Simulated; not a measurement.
# CHISi: single-point calculation

- system: CHISi
- method: RKS B3LYP-D4/def2-TZVPP

The geometry comes from this level: PBE0-D4/def2-TZVP.

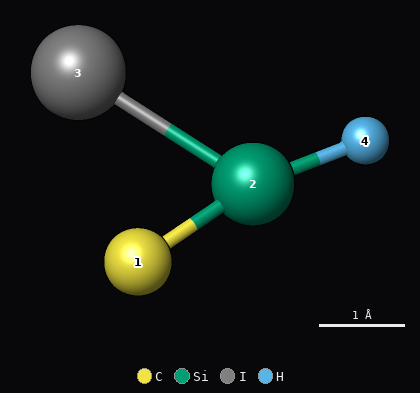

*The structure as given in the input (ball-and-stick view, seen at an oblique angle; atoms are numbered from 1 in the order of the input).*

**Summary**

| quantity | value |
| --- | --- |
| outcome | converged |
| total energy | −17030.7680 eV |
| mean-field energy | −17030.5635 eV |
| dispersion energy | −0.2045 eV |
| SCF solution under orbital rotations | stable |
| hardware | 2 threads of Arm Neoverse V2, 23 GiB of memory available, shared host |
| wall time | 1.7 s (CPU time 3.2 s) |
| peak memory | 0.27 GiB |

**The input**
```yaml
crystal:
  periodic: [false, false, false]
  atoms:
    - {symbol: C, position_ang: [0.401767, 0.381357, -0.427432]}
    - {symbol: Si, position_ang: [-0.730662, -0.470539, 0.582298]}
    - {symbol: I, position_ang: [1.499583, -1.541475, 0.743869]}
    - {symbol: H, position_ang: [-1.914261, -0.982573, 1.321494]}
basis:
  gaussian: {orbitals: def2-TZVPP}
hamiltonian: {xc: {name: B3LYP}, dispersion: d4}
```

Launch command:
```bash
dft run in.yaml --threads 2 --pin off --events-out ev --progress --plain --max-ram 4352MiB
```

**The program's output**
```
Functional definition: B3LYP
  name "B3LYP"
  cite "Stephens, Devlin, Chabalowski & Frisch, J. Phys. Chem. 98, 11623 (1994) doi:10.1021/j100096a001"
  cite "Becke, Phys. Rev. A 38, 3098 (1988) doi:10.1103/PhysRevA.38.3098"
  cite "Lee, Yang & Parr, Phys. Rev. B 37, 785 (1988) doi:10.1103/PhysRevB.37.785"
  cite "Vosko, Wilk & Nusair, Can. J. Phys. 58, 1200 (1980) doi:10.1139/p80-159"
  parameter a0 = 0.2
  parameter ax = 0.72
  parameter ac = 0.81
  exchange = (1 - a0 - ax)*slater_x + ax*b88_x + a0*exact_x
  correlation = (1 - ac)*vwn_rpa_c + ac*lyp_c
941 factors; their error is unknown
mean field evaluation 1: about -17017.3114 eV, gradient 6.9e1 eV
mean field evaluation 2: about -16929.4027 eV, gradient 1.3e2 eV
mean field evaluation 4: about -17027.8843 eV, gradient 2.9e1 eV
mean field evaluation 8: about -17030.3364 eV, gradient 1.4e-1 eV
mean field evaluation 16: about -17030.5633 eV, gradient 3.7e-4 eV
mean field -17030.56328236 eV, -625.8616568965 hartree, gradient 8.1e-5 eV, S^2 0.000000; 0 other end points of the search recorded, 0 dependent functions left out
reference -17030.56349947 eV, -625.8616648748 hartree; 23, 23 occupied and 114, 114 virtual orbitals, 941 factors
Total energy: -17030.76801610 eV, -625.8691807226 hartree
```
